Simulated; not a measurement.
Geometry relaxation, with input and output: SnSe

The run: geometry relaxation of SnSe (Fm-3m, 2 atoms in the cell). Method and program: DFT, RPBE, dispersion d3bj, plane waves, PAW, no spin polarisation.

The structure derives from an entry of the Crystallography Open Database. Figures and captions count atoms from 1; the log counts them from 0 in places.

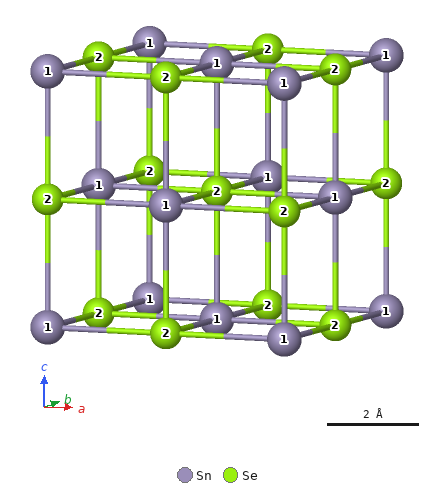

Fig. 1: The structure as given in the input (ball-and-stick view of the cell 4 times as large as that of the calculation, set on its symmetry axes, seen slightly off an axis; atoms are numbered from 1 in the order of the input). Near neighbours in the crystal (not all of them lie inside the picture): Sn has 6 Se at 2.84 Å; Se has 6 Sn at 2.84 Å.

### Results in brief

| quantity | value |
| --- | --- |
| outcome | converged |
| space group (tolerance 0.01 Å) | Fm-3m (225) |
| electrons treated | 30 |
| free energy | −11512.0317 eV |
| Fermi energy | 14.979 eV |
| gap on the k-point mesh | 0.08 eV |
| pressure | 11.00 GPa |
| final volume | 40.03 Å³ |
| largest force (length of the vector) at the end | under 0.001 eV/Å |
| final cell | a = 3.840 Å, b = 3.840 Å, c = 3.840 Å, α = 60.00°, β = 60.00°, γ = 60.00° |
| hardware | 1 thread of Intel Xeon @ 2.90GHz (Ice Lake), 32 GiB of memory available, shared host |
| wall time | 13 s |
| peak memory | 0.41 GiB |

### Notes

Settings chosen away from the usual ones: basis.xc_grid set to 1; hamiltonian.xc set to rpbe (from pbe); basis.ecutwfc removed. The cell was relaxed to the target pressure of the input; what is minimised is then the enthalpy E + pV.

### The input
```yaml
crystal:
  lattice:
    - [0.0, 2.8431132505, 2.8431132505]
    - [2.8431132505, 0.0, 2.8431132505]
    - [2.8431132505, 2.8431132505, 0.0]
  atoms:
    - { symbol: Sn, position: [0.0, 0.0, 0.0] }
    - { symbol: Se, position: [0.5, 0.5, 0.5] }
basis:
  xc_grid: 1
kpoints:
  mp_grid: { grid: [12, 12, 12] }
hamiltonian:
  xc: rpbe
  dispersion: d3bj
scf:
  occupations: { method: gaussian, width: 0.01 }
output:
  forces: true
  eigenvalues: true
  stress: true
relax:
  adjacent_minimum: "off"
  f_tol: 0.001
  max_steps: 60
  cell: { stress_tol: 0.02, p_target: 11.0 }
```

Launch command:
```bash
dft run input.yaml --threads 1 --pin off --max-ram 3072MiB --backend cpu --events-out ev --progress --plain --runs-dir out
```

### Output
```
Engine: dft, x86_64-unknown-linux-gnu
Pseudopotentials: kind: paw
Pseudopotential: Sn, paw, valence charge 14, recommended cutoff 420 eV (normal), Sn.paw
Pseudopotential: Se, paw, valence charge 16, recommended cutoff 420 eV (normal), Se.paw
Functional definition: RPBE
  parameter kappa = 0.804
  parameter beta = 0.06672455060314922
  exchange = rpbe_x(kappa = kappa, mu = beta*pi^2/3)
  correlation = pbe_c(beta = beta)
Crystal: 2 atoms, lattice volume = 45.963 Å³
Basis set: ecut = 420 eV, 893 PW (Γ)
Bands: 19, of which v1, the nominal top of the filled ones, is band 15 counted from 1 (14 counted from 0)
Symmetry: 48 space group operations
Space group: Fm-3m (ITA 225), of the structure as read, at distance tolerance 3.6e-5 Å
k-points: 72 of 1728
Non-local potential: Sn, projectors of the file, l = 0: 2, l = 1: 2, l = 2: 2, l = 3: 2
Non-local potential: Se, projectors of the file, l = 0: 2, l = 1: 2, l = 2: 3, l = 3: 1
PAW form: soft (Blöchl's): semilocal exchange-correlation on the pseudo side does not see the compensation charge
PAW frozen core: Sn, regenerated for the run's functional, and the local potential with it (the file was generated under x = pbe(κ = 0.804, μ = 0.2195149727645171), c = pbe(β = 0.06672455060314922))
PAW frozen core: Se, regenerated for the run's functional, and the local potential with it (the file was generated under x = pbe(κ = 0.804, μ = 0.2195149727645171), c = pbe(β = 0.06672455060314922))
PAW one-centre angular grid: Sn, 590 points (default); XC on 64 Gauss nodes
PAW one-centre angular grid: Se, 590 points (default); XC on 64 Gauss nodes
Initial density: superposition of atomic densities (neutral atoms: chi_scale 0, normalization atom), corrected by the library's trained network
Initial wavefunctions: pseudopotential atomic-orbital guess
Functional: x = rpbe, c = pbe(β = 0.06672455060314922)
SCF iter   1: F=—  HF=-11512.161969 eV  |F-HF|=—  |Δ(HF+E_count)|=         —  Δρ=2.35e-3  dr2=1.26e-3  ethr=1.77e-3  ⟨swp⟩=6.1  Hψ=6824  notcnv=0
preconditioner: auto → none  [insulator: Δε(μ)=0.157 eV  Ē_g=18.092 eV  σ=0.010 eV  W_gap=1.00  n_scr=14 (ndim 8)  ℏωp=24.5 eV  f_vac=0.002  D(μ)=0.00/eV (n_scr^D=0)  ε∞_Penn≈2.8]
SCF iter   2: F=—  HF=-11512.160874 eV  |F-HF|=—  |Δ(HF+E_count)|=   1.10e-3  Δρ=7.95e-4  dr2=2.04e-4  ethr=4.19e-6  ⟨swp⟩=2.2  Hψ=3289  notcnv=0
SCF iter   3: F=—  HF=-11512.160916 eV  |F-HF|=—  |Δ(HF+E_count)|=   4.24e-5  Δρ=3.95e-4  dr2=5.06e-5  ethr=6.79e-7  ⟨swp⟩=2.8  Hψ=2216  notcnv=0
SCF iter   4: F=—  HF=-11512.160940 eV  |F-HF|=—  |Δ(HF+E_count)|=   2.41e-5  Δρ=3.92e-5  dr2=8.08e-7  ethr=1.69e-7  ⟨swp⟩=2.0  Hψ=1886  notcnv=0
iter 5 did not close the SCF: its close was put off for the readings that it lacked (scf_convergence_deferred on its scf_iter line)
SCF iter   5: F=-11512.160940 eV  HF=-11512.160940 eV  |F-HF|=2.38e-9  |Δ(HF+E_count)|=   6.06e-9  Δρ=4.23e-6  dr2=4.29e-9  ethr=2.69e-9  ⟨swp⟩=2.0  Hψ=2093  notcnv=0
SCF iter   6: F=-11512.160940 eV  HF=-11512.160940 eV  |F-HF|=1.02e-10  |Δ(HF+E_count)|=   5.79e-9  Δρ=6.74e-7  dr2=1.60e-10  ethr=1.43e-11  ⟨swp⟩=2.1  Hψ=4502  notcnv=0
SCF 1 converged in 6 iterations: F = -11512.160940 eV  dr2 = 1.60e-10
  greatest PAW one-centre occupation: 1.000 electrons in one spin orbital (limit 2), on the Se atom at site 1 (counted from 0), in its partial waves of l = 2
relax step   1: F+E_penalty+E_count = -11512.16094042 eV  Δ(F+E_penalty+E_count) = +0.000e0 eV  max|allowed force component| = 6.311e-30 eV/Å  Δτ_max = 0.0000 Å  P = -2.382 GPa  Ω = 45.963 Å³  (6 SCF iters, dr2 threshold 1.00e-7 eV, accepted)
Crystal: 2 atoms, lattice volume = 39.564 Å³
Basis set: ecut = 420 eV, 749 PW (Γ)
Initial density: handed on by an earlier stage of this run
Initial wavefunctions: those handed on with the density
iter 1 solved again at ethr=6.28e-5 eV; its pass at ethr=3.10e-3 eV (dr2=1.89e-2 eV) is discarded
SCF iter   1: F=—  HF=-11512.003605 eV  |F-HF|=—  |Δ(HF+E_count)|=         —  Δρ=5.65e-3  dr2=1.81e-2  ethr=6.28e-5  ⟨swp⟩=1.9  Hψ=8233  notcnv=0
preconditioner: auto → none  [insulator: Δε(μ)=0.013 eV  Ē_g=18.804 eV  σ=0.010 eV  W_gap=0.64  n_scr=14 (ndim 8)  ℏωp=26.4 eV  f_vac=0.000  D(μ)=1.43/eV (n_scr^D=14)  ε∞_Penn≈3.0]
SCF iter   2: F=—  HF=-11512.000095 eV  |F-HF|=—  |Δ(HF+E_count)|=   3.51e-3  Δρ=2.77e-3  dr2=4.18e-3  ethr=6.03e-5  ⟨swp⟩=2.2  Hψ=1718  notcnv=0
SCF iter   3: F=—  HF=-11511.999608 eV  |F-HF|=—  |Δ(HF+E_count)|=   4.87e-4  Δρ=3.68e-4  dr2=3.92e-5  ethr=1.39e-5  ⟨swp⟩=2.8  Hψ=2018  notcnv=0
SCF iter   4: F=—  HF=-11511.999621 eV  |F-HF|=—  |Δ(HF+E_count)|=   1.30e-5  Δρ=1.01e-4  dr2=1.98e-6  ethr=1.31e-7  ⟨swp⟩=2.0  Hψ=2097  notcnv=0
iter 5 did not close the SCF: its close was put off for the readings that it lacked (scf_convergence_deferred on its scf_iter line)
SCF iter   5: F=-11511.999623 eV  HF=-11511.999623 eV  |F-HF|=1.19e-8  |Δ(HF+E_count)|=   1.66e-6  Δρ=1.96e-5  dr2=1.12e-7  ethr=6.60e-9  ⟨swp⟩=2.0  Hψ=2088  notcnv=0
SCF iter   6: F=-11511.999623 eV  HF=-11511.999623 eV  |F-HF|=4.47e-9  |Δ(HF+E_count)|=   3.89e-8  Δρ=2.82e-6  dr2=3.30e-9  ethr=3.73e-10  ⟨swp⟩=2.7  Hψ=4855  notcnv=0
SCF 2 converged in 6 iterations: F = -11511.999623 eV  dr2 = 3.30e-9
relax step   2: F+E_penalty+E_count = -11511.99962298 eV  Δ(F+E_penalty+E_count) = +1.613e-1 eV  max|allowed force component| = 4.680e-30 eV/Å  Δτ_max = 0.0000 Å  P = +12.524 GPa  Ω = 39.564 Å³  energy of the carried Pulay correction = +1.670e-3 eV  (6 SCF iters, dr2 threshold 2.00e-7 eV, accepted)
Crystal: 2 atoms, lattice volume = 40.134 Å³
iter 1 solved again at ethr=6.22e-7 eV; its pass at ethr=3.10e-3 eV (dr2=1.87e-4 eV) is discarded
SCF iter   1: F=—  HF=-11512.040720 eV  |F-HF|=—  |Δ(HF+E_count)|=         —  Δρ=5.32e-4  dr2=1.45e-4  ethr=6.22e-7  ⟨swp⟩=2.6  Hψ=8363  notcnv=0
preconditioner: auto → none  [insulator: Δε(μ)=0.089 eV  Ē_g=18.664 eV  σ=0.010 eV  W_gap=1.00  n_scr=14 (ndim 8)  ℏωp=26.2 eV  f_vac=0.000  D(μ)=0.00/eV (n_scr^D=0)  ε∞_Penn≈3.0]
SCF iter   2: F=—  HF=-11512.040697 eV  |F-HF|=—  |Δ(HF+E_count)|=   2.30e-5  Δρ=2.07e-4  dr2=1.42e-5  ethr=4.84e-7  ⟨swp⟩=2.1  Hψ=2008  notcnv=0
SCF iter   3: F=—  HF=-11512.040701 eV  |F-HF|=—  |Δ(HF+E_count)|=   4.25e-6  Δρ=9.99e-5  dr2=3.23e-6  ethr=4.73e-8  ⟨swp⟩=2.0  Hψ=2261  notcnv=0
SCF iter   4: F=-11512.040703 eV  HF=-11512.040703 eV  |F-HF|=3.87e-8  |Δ(HF+E_count)|=   1.89e-6  Δρ=1.13e-5  dr2=4.93e-8  ethr=6.67e-10  ⟨swp⟩=3.2  Hψ=5464  notcnv=0
SCF 3 converged in 4 iterations: F = -11512.040703 eV  dr2 = 4.93e-8
relax step   3: F+E_penalty+E_count = -11512.04070310 eV  Δ(F+E_penalty+E_count) = -4.108e-2 eV  max|allowed force component| = 8.415e-30 eV/Å  Δτ_max = 0.0000 Å  P = +10.648 GPa  Ω = 40.134 Å³  energy of the carried Pulay correction = +1.511e-3 eV  (4 SCF iters, dr2 threshold 2.00e-7 eV, accepted)
Crystal: 2 atoms, lattice volume = 40.026 Å³
iter 1 solved again at ethr=2.79e-8 eV; its pass at ethr=3.10e-3 eV (dr2=8.37e-6 eV) is discarded
SCF iter   1: F=—  HF=-11512.033419 eV  |F-HF|=—  |Δ(HF+E_count)|=         —  Δρ=9.78e-5  dr2=5.28e-6  ethr=2.79e-8  ⟨swp⟩=2.6  Hψ=7776  notcnv=0
preconditioner: auto → none  [insulator: Δε(μ)=0.079 eV  Ē_g=18.683 eV  σ=0.010 eV  W_gap=1.00  n_scr=14 (ndim 8)  ℏωp=26.2 eV  f_vac=0.000  D(μ)=0.00/eV (n_scr^D=0)  ε∞_Penn≈3.0]
SCF iter   2: F=—  HF=-11512.033418 eV  |F-HF|=—  |Δ(HF+E_count)|=   1.17e-6  Δρ=3.63e-5  dr2=4.25e-7  ethr=1.76e-8  ⟨swp⟩=2.0  Hψ=1710  notcnv=0
SCF iter   3: F=-11512.033418 eV  HF=-11512.033418 eV  |F-HF|=3.39e-8  |Δ(HF+E_count)|=   5.13e-8  Δρ=1.80e-5  dr2=1.02e-7  ethr=6.67e-10  ⟨swp⟩=5.3  Hψ=5518  notcnv=0
SCF 4 converged in 3 iterations: F = -11512.033418 eV  dr2 = 1.02e-7
relax step   4: F+E_penalty+E_count = -11512.03341837 eV  Δ(F+E_penalty+E_count) = +7.285e-3 eV  max|allowed force component| = 2.314e-29 eV/Å  Δτ_max = 0.0000 Å  P = +10.995 GPa  Ω = 40.026 Å³  energy of the carried Pulay correction = +1.541e-3 eV  (3 SCF iters, dr2 threshold 2.00e-7 eV, accepted)
Initial wavefunctions: pseudopotential atomic-orbital guess (no wavefunctions were taken with the density)
iter 1 solved again at ethr=1.02e-7 eV; its pass at ethr=3.10e-3 eV (dr2=3.06e-5 eV) is discarded
SCF iter   1: F=—  HF=-11512.031711 eV  |F-HF|=—  |Δ(HF+E_count)|=         —  Δρ=1.59e-4  dr2=1.48e-6  ethr=1.02e-7  ⟨swp⟩=2.8  Hψ=10222  notcnv=0
SCF iter   2: F=—  HF=-11512.031715 eV  |F-HF|=—  |Δ(HF+E_count)|=   4.07e-6  Δρ=7.66e-5  dr2=3.63e-7  ethr=4.94e-9  ⟨swp⟩=2.0  Hψ=2448  notcnv=0
SCF iter   3: F=—  HF=-11512.031716 eV  |F-HF|=—  |Δ(HF+E_count)|=   1.22e-6  Δρ=1.78e-5  dr2=2.04e-8  ethr=1.21e-9  ⟨swp⟩=2.0  Hψ=1728  notcnv=0
SCF iter   4: F=—  HF=-11512.031716 eV  |F-HF|=—  |Δ(HF+E_count)|=   8.68e-8  Δρ=1.93e-6  dr2=6.84e-10  ethr=6.79e-11  ⟨swp⟩=2.0  Hψ=2088  notcnv=0
SCF iter   5: F=—  HF=-11512.031716 eV  |F-HF|=—  |Δ(HF+E_count)|=  5.18e-10  Δρ=2.17e-7  dr2=2.56e-11  ethr=2.28e-12  ⟨swp⟩=2.1  Hψ=2393  notcnv=0
SCF iter   6: F=-11512.031716 eV  HF=-11512.031716 eV  |F-HF|=5.46e-12  |Δ(HF+E_count)|=  1.46e-11  Δρ=6.50e-8  dr2=8.88e-13  ethr=1.00e-12  ⟨swp⟩=5.8  Hψ=5847  notcnv=0
SCF 5 converged in 6 iterations: F = -11512.031716 eV  dr2 = 8.88e-13
relax step   5: F+E_penalty+E_count = -11512.03171637 eV  Δ(F+E_penalty+E_count) = +1.702e-3 eV  max|allowed force component| = 8.957e-31 eV/Å  Δτ_max = 0.0000 Å  P = +10.996 GPa  Ω = 40.026 Å³  stress off target by 4.46e-3 GPa  SCF on the basis re-selected at this cell (its energy is not comparable with the rows above)  (6 SCF iters)
```

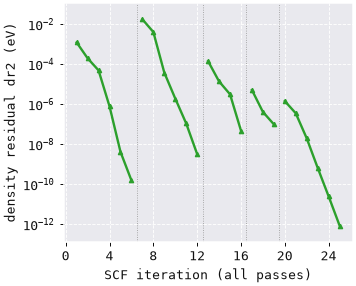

Fig. 2: Convergence of the self-consistent field: density residual dr2 against the SCF iteration. The dotted lines part the SCF passes of the relaxation: geometry steps, rejected trials and re-solves on a re-selected basis. The 5 passes take 3 to 6 iterations each, 25 in all.

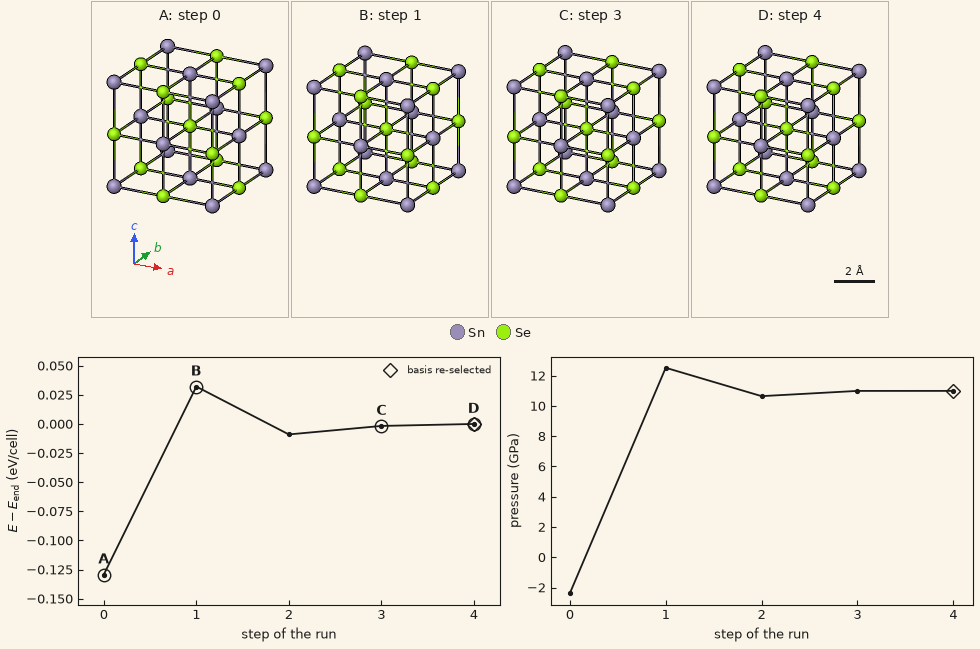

Fig. 3: Frames of the relaxation (ball-and-stick view of the cell 4 times as large as that of the calculation, set on its symmetry axes, seen at an oblique angle) above the curves, on which the letters mark them (the first geometry is step 0 here and step 1 in the log).

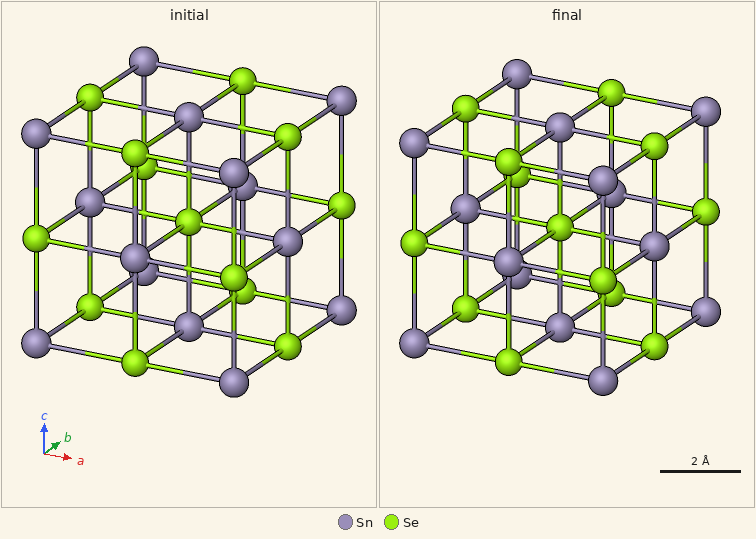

Fig. 4: Before (left) and after (right) the relaxation, at one scale (ball-and-stick view of the cell 4 times as large as that of the calculation, set on its symmetry axes, seen at an oblique angle). No atom moves by more than 0.005 Å relative to the cell. The drawn cell changes as follows: a = b = c 5.686 → 5.430 Å (−4.5 %); the volume changes by −12.9 %. Distances before and after: Sn1–Se2 2.843 → 2.715 Å. The space group stays Fm-3m (No. 225). Over 3 geometry steps the energy rises by 0.128 eV per cell of the calculation. All forces vanish by symmetry, so only the cell relaxes. The pressure goes from −2.38 to 11.00 GPa. A last SCF at the same geometry on a re-selected plane-wave basis shifts the energy by +1.7 meV per cell of the calculation. (Atoms are counted from 1 in the order of the input.)

```
basis re-selected at this cell: Δ(F+E_penalty+E_count) = +1.702e-3 eV, ΔP = +0.001 GPa vs the last step (what re-selecting the basis moved, of the pressure what is left beyond the Pulay correction that the steps carried, after the strain that the cell walked since its last selection, with what the two solves' SCF thresholds leave and, on support functions, any second-order correction that the steps lacked; it is no measure of the basis error at this ecutwfc). This SCF's stress stands 4.46e-3 GPa from its target on what of the cell is left free (relax.cell.stress_tol is 2.00e-2 GPa) and its largest allowed force component is 8.96e-31 eV/Å (relax.f_tol is 1.00e-3 eV/Å): within both
SCF converged after 6 iterations
Free energy (F): -11512.031716 eV
Harris-Foulkes:  -11512.031716 eV  (|F-HF|=5.46e-12)
Internal energy: -11512.031716 eV  (E = F + TS)
E sigma→0 (E₀):  -11512.031716 eV
Fermi energy:    14.978698 eV
--- Per-component energies (eV) ---
  E_band       = -339.401471
  E_kinetic    = 313.412024
  E_local      = -2795.426067  (includes V_loc(G=0)·N_el)
  E_nonlocal   = -630.130641
  E_hartree    = 1551.420556
  E_xc         = -492.580473
  E_vxc        = -200.082738  (∫ρ·V_xc dr)
  E_paw        = -6058.693415  (= ΣΔE_a)
  E_vpaw       = -130.014570  (= ΣTr[D̂ρ^β])
  E_aug_tail   = -0.000601  (compensation charges beyond the density's cutoff)
  E_ewald      = -3395.119136
  E_disp       = -4.665641  (pairwise vdW)
  E_core_change = -0.248322  (= ΣΔE_core)
  E_smearing   = -0.000000  (= −TS)
  E_closure    = -0.000000  (closes the sum)
  Σ components = -11512.031716   (vs F -11512.031716, Δ=0.00e0)
--- Forces (eV/Å), atoms counted from 1 ---
  atom   1  Sn     0.00000000    -0.00000000     0.00000000
  atom   2  Se     0.00000000    -0.00000000     0.00000000
  max |Σ_I F_I| component: 2.42e-30 eV/Å
--- Stress (GPa, compression-positive) ---
       10.995543       0.000000      -0.000000
       -0.000000      10.995543      -0.000000
       -0.000000      -0.000000      10.995543
  P = ⅓ Tr σ = 10.9955 GPa (109.955 kbar)
--- Band table (eV; the first three rows and the last of 72) ---
  k-point 0: bands = ["-34.1626", "-34.1626", "-34.1577", "-34.1577", "-34.1577", "-7.4209", "-7.4209", "-7.4056", "-7.4056", "-7.4056", "-2.0088", "10.7736", "11.2364", "11.2364", "11.2364", "19.8363", "19.8363", "19.8363", "20.0238"]
  k-point 1: bands = ["-34.1626", "-34.1626", "-34.1577", "-34.1577", "-34.1577", "-7.4227", "-7.4227", "-7.4054", "-7.4033", "-7.4033", "-1.9275", "9.5769", "11.2474", "11.2474", "12.3182", "18.9334", "19.2128", "19.2128", "20.1777"]
  k-point 2: bands = ["-34.1625", "-34.1625", "-34.1577", "-34.1576", "-34.1576", "-7.4286", "-7.4286", "-7.4048", "-7.3960", "-7.3960", "-1.6894", "8.1592", "11.2857", "11.2857", "13.3532", "17.9777", "18.0806", "18.0806", "20.2834"]
  k-point 71: bands = ["-34.1627", "-34.1623", "-34.1574", "-34.1574", "-34.1569", "-7.5229", "-7.4238", "-7.3897", "-7.3897", "-7.3446", "0.5434", "6.3300", "7.5551", "7.5551", "13.8698", "16.2269", "19.3942", "19.3942", "23.4014"]
--- Relaxed structure (4 steps of the walk, 4 accepted, 1 SCFs on fresh bases) ---
  F+E_penalty+E_count = -11512.03171637 eV   max|allowed force component| = 8.957e-31 eV/Å   (the final SCF, on the basis selected at the relaxed cell)
  cell:  # Å, volume = 40.0262 Å³
    - [1.2738430082238977e-33, 2.715009827539534, 2.715009827539534]
    - [2.715009827539534, 1.3247967285528534e-33, 2.715009827539534]
    - [2.715009827539534, 2.715009827539534, 1.7833802115134567e-33]
  atoms:
    - { symbol: Sn, position: [7.40908184469714e-36, -4.9393878964605893e-36, -1.622941737411259e-35] }
    - { symbol: Se, position: [0.5, 0.5, 0.5] }
```

### Trajectory as extended XYZ (Å, eV, eV/Å), 5 frames, from step=1 to step=5
```
2
Lattice="0.0000 2.8431 2.8431 2.8431 0.0000 2.8431 2.8431 2.8431 0.0000" Properties=species:S:1:pos:R:3:forces:R:3 step=1 energy=-11512.16094 pressure_GPa=-2.38
Sn    0.0000    0.0000    0.0000    0.0000   0.0000   0.0000
Se    2.8431    2.8431    2.8431    0.0000   0.0000   0.0000
2
Lattice="0.0000 2.7045 2.7045 2.7045 0.0000 2.7045 2.7045 2.7045 0.0000" Properties=species:S:1:pos:R:3:forces:R:3 step=2 energy=-11511.99962 pressure_GPa=12.52
Sn    0.0000    0.0000    0.0000    0.0000   0.0000   0.0000
Se    2.7045    2.7045    2.7045    0.0000   0.0000   0.0000
2
Lattice="0.0000 2.7175 2.7175 2.7175 0.0000 2.7175 2.7175 2.7175 0.0000" Properties=species:S:1:pos:R:3:forces:R:3 step=3 energy=-11512.04070 pressure_GPa=10.65
Sn    0.0000    0.0000    0.0000    0.0000   0.0000   0.0000
Se    2.7175    2.7175    2.7175    0.0000   0.0000   0.0000
2
Lattice="0.0000 2.7150 2.7150 2.7150 0.0000 2.7150 2.7150 2.7150 0.0000" Properties=species:S:1:pos:R:3:forces:R:3 step=4 energy=-11512.03342 pressure_GPa=10.99
Sn    0.0000    0.0000    0.0000    0.0000   0.0000   0.0000
Se    2.7150    2.7150    2.7150    0.0000   0.0000   0.0000
2
Lattice="0.0000 2.7150 2.7150 2.7150 0.0000 2.7150 2.7150 2.7150 0.0000" Properties=species:S:1:pos:R:3:forces:R:3 step=5 energy=-11512.03172 pressure_GPa=11.00
Sn    0.0000    0.0000    0.0000    0.0000   0.0000   0.0000
Se    2.7150    2.7150    2.7150    0.0000   0.0000   0.0000
```
